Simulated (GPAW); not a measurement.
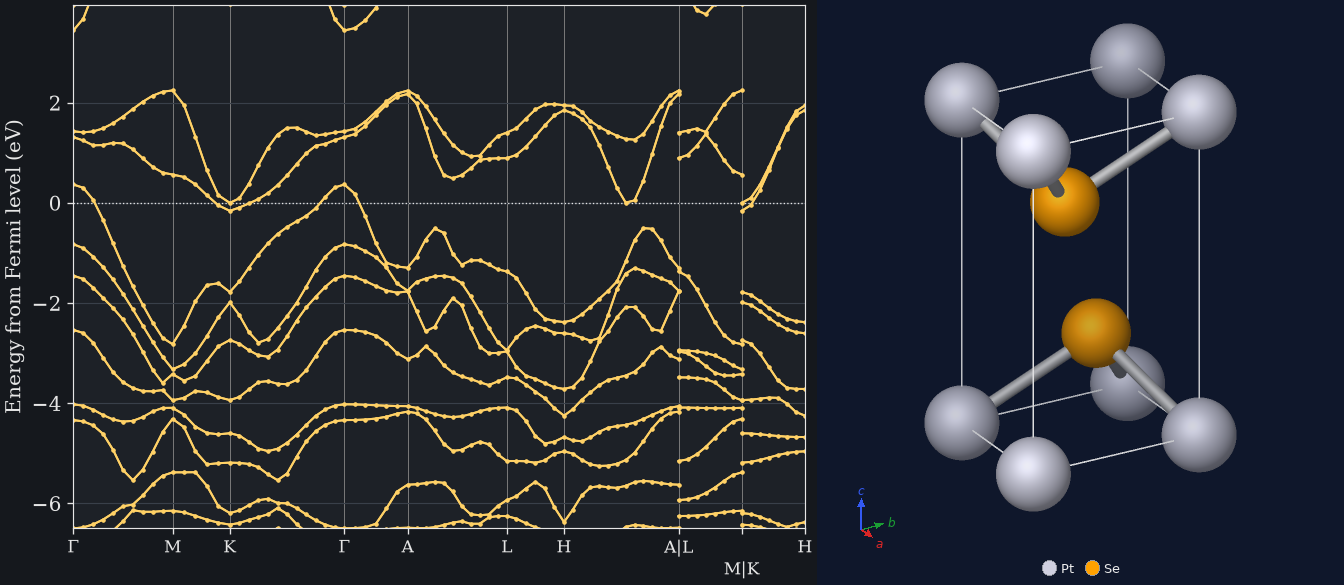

Band structure of CdI2-type PtSe$_{2}$, space group P-3m1 (No. 164), 3 atoms in the cell, beside the structure. GPAW 26.7.0; LDA, the program's PAW data sets (release 1.2.1) made for this functional, spin-orbit coupling, no magnetisation, 4×4×2 k mesh, 600 eV cutoff, Fermi-Dirac smearing of 0.05 eV. Energies are counted from the Fermi level.

A metal: bands cross the Fermi level along this path. At M the nearest levels lie 2.82 eV below and 0.57 eV above the Fermi level.

The k mesh is coarse (spacing up to 0.62 Å⁻¹), so the values aren't converged. This program's spin-orbit splittings come out too wide for heavy elements. Bands are joined in order of energy, so crossings between the computed points show as narrow gaps.

Timing: the LDA band structure with spin-orbit coupling behind this (3 atoms in its input) took 6.3 min of wall time on 4 MPI ranks of Arm Neoverse V1. The host was shared with other jobs, which can slow a run.
